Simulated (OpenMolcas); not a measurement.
**Nd⁴⁺: multiconfigurational calculation**

Nd⁴⁺. Computed at this level: state-averaged SS-CASPT2, IPEA shift 0.75, imaginary shift 0.5 hartree, closed shells 4d 5s 5p correlated, active space 2 electrons in the shell 4f, basis ANO-R1, X2C scalar Hamiltonian, spin-orbit coupling by RASSI with atomic mean-field integrals (OpenMolcas).

### Input file
```
&GATEWAY
Coord
1

Nd 0.0 0.0 0.0
Basis=ANO-R1
Group=XYZ
NoMove
AngMom=0.0 0.0 0.0
AMFI
&SEWARD
&RASSCF
FileOrb=start.orb
Symmetry=1
Spin=3
nActEl=2 0 0
Inactive=15 12
Ras2=0 7
CIRoot=21 21 1
SDav=21
CIMx=300
Iter=120 100
PrWF=0.3
OrbListing=Nothing
MaxOrb=0
Atom
>>> COPY $Project.JobIph JOB001
&RASSCF
FileOrb=start.orb
Symmetry=1
Spin=1
nActEl=2 0 0
Inactive=15 12
Ras2=0 7
CIRoot=28 28 1
SDav=28
CIMx=300
Iter=120 100
PrWF=0.3
OrbListing=Nothing
MaxOrb=0
Atom
>>> COPY $Project.JobIph JOB002
&RASSI
NrOfJobIphs=2 21 27
1 2 3 4 5 6 7 8 9 10 11 12 13 14 15 16 17 18 19 20 21
1 2 3 4 5 6 7 8 9 10 11 12 13 14 15 16 17 18 19 20 21 22 23 24 25 26 27
IphNames
JOB001
JOB002
EJob
SpinOrbit
DIPRint=1.0
SOCoupling=1000.0
Subsets=2
MEES
Property=10
'ANGMOM' 1 'ANGMOM' 2 'ANGMOM' 3 'MLTPL  1' 1 'MLTPL  1' 2 'MLTPL  1' 3
'AMFI' 1 'AMFI' 2 'AMFI' 3 'MLTPL  2' 6
SOProperty=3
'ANGMOM' 1 'ANGMOM' 2 'ANGMOM' 3
>>> COPY JOB001 $Project.JobIph
&CASPT2
Multistate=21 1 2 3 4 5 6 7 8 9 10 11 12 13 14 15 16 17 18 19 20 21
Frozen=9 9
IPEA=0.75
Imaginary=0.5
MaxIter=60
WThr=0.0 0.3 0.05
PrWF=0.5
NoMix
>>> COPY JOB002 $Project.JobIph
&CASPT2
Multistate=27 1 2 3 4 5 6 7 8 9 10 11 12 13 14 15 16 17 18 19 20 21 22
23 24 25 26 27
Frozen=9 9
IPEA=0.75
Imaginary=0.5
MaxIter=60
WThr=0.0 0.3 0.05
PrWF=0.5
NoMix
```

The file start.orb holds starting orbitals from an earlier step. A driver script formed the levels outside the program, from RASSI's spin-orbit matrix and the CASPT2 energies (for multi-state variants, the effective Hamiltonian), averaged over the components of each term or state. The log and the time are those of the CASPT2 step.

Command:
```bash
OMP_NUM_THREADS=1 MOLCAS_MEM=2252 MOLCAS_PROJECT=a pymolcas a.inp > a.log  # once for each step of the input, in one work folder
```

### The program's output (extracts)
```
--- CASPT2 ---
Orbital specifications:
      -----------------------

      Symmetry species                           1   2
                                                ag  au
      Frozen orbitals                            9   9
      Inactive orbitals                          6   3
      Active orbitals                            0   7
      Secondary orbitals                         7  10
      Deleted orbitals                           0   0
      Number of basis functions                 22  29
Type of calculation                        MS-CASPT2
      Fock operator                              state-specific
      IPEA shift                                 0.75
      Real shift                                 0.00
      Imaginary shift                            0.50
      The input orbitals will be transformed to quasi-canonical
Reference energy:       -9616.9106480529
      E2 (Non-variational):      -0.3548342632
      Shift correction:          -0.0032204420
      E2 (Variational):          -0.3580547053
      Total energy:           -9617.2687027582
      Residual norm:              0.0000006733
      Reference weight:           0.94630
      Contributions to the CASPT2 correlation energy
      Active & Virtual Only:         -0.0012440149
      One Inactive Excited:          -0.0127102116
      Two Inactive Excited:          -0.3408800367
Reference energy:       -9616.9106480529
      E2 (Non-variational):      -0.3549246451
      Shift correction:          -0.0032245816
      E2 (Variational):          -0.3581492267
      Total energy:           -9617.2687972796
      Residual norm:              0.0000007217
      Reference weight:           0.94626
      Contributions to the CASPT2 correlation energy
      Active & Virtual Only:         -0.0012365694
      One Inactive Excited:          -0.0128028347
      Two Inactive Excited:          -0.3408852410
::    CASPT2 Root  1     Total energy:  -9617.26870276
::    CASPT2 Root  2     Total energy:  -9617.26879728
::    CASPT2 Root  3     Total energy:  -9617.26879178
::    CASPT2 Root  4     Total energy:  -9617.26866600
::    CASPT2 Root  5     Total energy:  -9617.26869064
::    CASPT2 Root  6     Total energy:  -9617.26874345
::    CASPT2 Root  7     Total energy:  -9617.26868770
::    CASPT2 Root  8     Total energy:  -9617.26864286
::    CASPT2 Root  9     Total energy:  -9617.26870840
::    CASPT2 Root 10     Total energy:  -9617.26875052
::    CASPT2 Root 11     Total energy:  -9617.26871299
::    CASPT2 Root 12     Total energy:  -9617.24249042
::    CASPT2 Root 13     Total energy:  -9617.24243189
::    CASPT2 Root 14     Total energy:  -9617.24245540
::    CASPT2 Root 15     Total energy:  -9617.24246334
::    CASPT2 Root 16     Total energy:  -9617.24249228
::    CASPT2 Root 17     Total energy:  -9617.24246317
::    CASPT2 Root 18     Total energy:  -9617.24248673
::    CASPT2 Root 19     Total energy:  -9617.13901503
::    CASPT2 Root 20     Total energy:  -9617.13901500
::    CASPT2 Root 21     Total energy:  -9617.13901505
::    MS-CASPT2 Root  1     Total energy:  -9617.26898389
::    MS-CASPT2 Root  2     Total energy:  -9617.26889389
::    MS-CASPT2 Root  3     Total energy:  -9617.26888765
::    MS-CASPT2 Root  4     Total energy:  -9617.26880488
::    MS-CASPT2 Root  5     Total energy:  -9617.26878968
::    MS-CASPT2 Root  6     Total energy:  -9617.26873825
::    MS-CASPT2 Root  7     Total energy:  -9617.26870121
::    MS-CASPT2 Root  8     Total energy:  -9617.26861010
::    MS-CASPT2 Root  9     Total energy:  -9617.26856144
--- CASPT2 ---
Orbital specifications:
      -----------------------

      Symmetry species                           1   2
                                                ag  au
      Frozen orbitals                            9   9
      Inactive orbitals                          6   3
      Active orbitals                            0   7
      Secondary orbitals                         7  10
      Deleted orbitals                           0   0
      Number of basis functions                 22  29
Type of calculation                        MS-CASPT2
      Fock operator                              state-specific
      IPEA shift                                 0.75
      Real shift                                 0.00
      Imaginary shift                            0.50
      The input orbitals will be transformed to quasi-canonical
Reference energy:       -9616.8743062148
      E2 (Non-variational):      -0.3587180370
      Shift correction:          -0.0032884129
      E2 (Variational):          -0.3620064500
      Total energy:           -9617.2363126647
      Residual norm:              0.0000004852
      Reference weight:           0.94577
      Contributions to the CASPT2 correlation energy
      Active & Virtual Only:         -0.0021406366
      One Inactive Excited:          -0.0126666054
      Two Inactive Excited:          -0.3439107951
Reference energy:       -9616.8743062147
      E2 (Non-variational):      -0.3586613209
      Shift correction:          -0.0032841432
      E2 (Variational):          -0.3619454641
      Total energy:           -9617.2362516788
      Residual norm:              0.0000004702
      Reference weight:           0.94579
      Contributions to the CASPT2 correlation energy
      Active & Virtual Only:         -0.0021101481
      One Inactive Excited:          -0.0126622915
      Two Inactive Excited:          -0.3438888813
::    CASPT2 Root  1     Total energy:  -9617.23631266
::    CASPT2 Root  2     Total energy:  -9617.23625168
::    CASPT2 Root  3     Total energy:  -9617.23626155
::    CASPT2 Root  4     Total energy:  -9617.23621284
::    CASPT2 Root  5     Total energy:  -9617.23631506
::    CASPT2 Root  6     Total energy:  -9617.23624327
::    CASPT2 Root  7     Total energy:  -9617.23649895
::    CASPT2 Root  8     Total energy:  -9617.23644945
::    CASPT2 Root  9     Total energy:  -9617.23632306
::    CASPT2 Root 10     Total energy:  -9617.17177728
::    CASPT2 Root 11     Total energy:  -9617.17179725
::    CASPT2 Root 12     Total energy:  -9617.17178881
::    CASPT2 Root 13     Total energy:  -9617.17177664
::    CASPT2 Root 14     Total energy:  -9617.17180065
::    CASPT2 Root 15     Total energy:  -9617.14154227
::    CASPT2 Root 16     Total energy:  -9617.14107634
::    CASPT2 Root 17     Total energy:  -9617.14107513
::    CASPT2 Root 18     Total energy:  -9617.14116359
::    CASPT2 Root 19     Total energy:  -9617.14130534
::    CASPT2 Root 20     Total energy:  -9617.14109952
::    CASPT2 Root 21     Total energy:  -9617.14141680
::    CASPT2 Root 22     Total energy:  -9617.14100589
::    CASPT2 Root 23     Total energy:  -9617.14136032
::    CASPT2 Root 24     Total energy:  -9617.14111302
::    CASPT2 Root 25     Total energy:  -9617.14149358
::    CASPT2 Root 26     Total energy:  -9617.14125237
::    CASPT2 Root 27     Total energy:  -9617.14114441
::    MS-CASPT2 Root  1     Total energy:  -9617.23688594
::    MS-CASPT2 Root  2     Total energy:  -9617.23671187
::    MS-CASPT2 Root  3     Total energy:  -9617.23660958
```

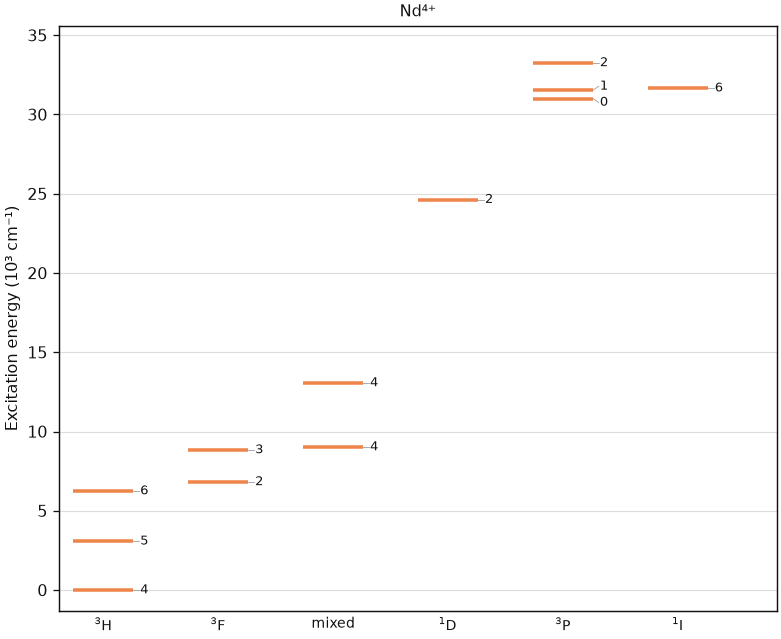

*Level diagram of Nd V (Nd⁴⁺).*

The lowest level is 4f² ³H₄. The first excited level, 4f² ³H₅, lies at 3,070 cm⁻¹. The ground term spreads over 6,240 cm⁻¹ in the order J = 4, 5, 6, a normal multiplet. All levels drawn have even parity, so no electric dipole line joins them. The leading LS term holds 90 % of a level on average, 96 % of the ground level. The ground level has g = 0.807. Spin-orbit coupling puts the ground level 3,610 cm⁻¹ below the lowest spin-free term.

```csv
Configuration,Level,E (cm⁻¹),LS purity (%)
4f²,³H₄,0,96
4f²,³H₅,"3,072",100
4f²,³H₆,"6,245",100
4f²,³F₂,"6,825",98
4f²,³F₃,"8,833",100
4f²,"J = 4 (even, mixed)","9,022",51
4f²,"J = 4 (even, mixed)","13,070",50
4f²,¹D₂,"24,630",91
4f²,³P₀,"31,000",100
4f²,³P₁,"31,540",100
4f²,¹I₆,"31,660",100
4f²,³P₂,"33,260",93
```

### Key numbers

- outcome: converged
- lowest level: 4f² ³H₄
- first excited level: 4f² ³H₅, 3,072 cm⁻¹ (measured: 2,834)
- energy of the lowest spin-free term: −9617.26872 hartree
- energy of the lowest spin-orbit level: −9617.28518 hartree
- CASPT2 correlation energy: −0.3581 hartree
- largest spread among components of a term: 117.7 cm⁻¹
- lowest reference weight: 0.943
- hardware: 1 thread of Arm Neoverse V2, 24 GiB of memory available, shared host
- wall time: 14 s

### Remarks

Against measured levels the run misses widely: 4f2 3P J = 0 comes out at 30,999 cm⁻¹ where 25,051 cm⁻¹ is measured. The components of ¹I, which symmetry makes degenerate, are split by 118 cm⁻¹ in CASPT2, and those of 1 more by over 50 cm⁻¹. This is an artefact; the levels of such states rest on averages and are uncertain by about as much. The run is of multi-state type; this report uses its single-state energies. To bear in mind: small basis contracted for the neutral atom, rough for a high charge; only configurations of the active space are included.
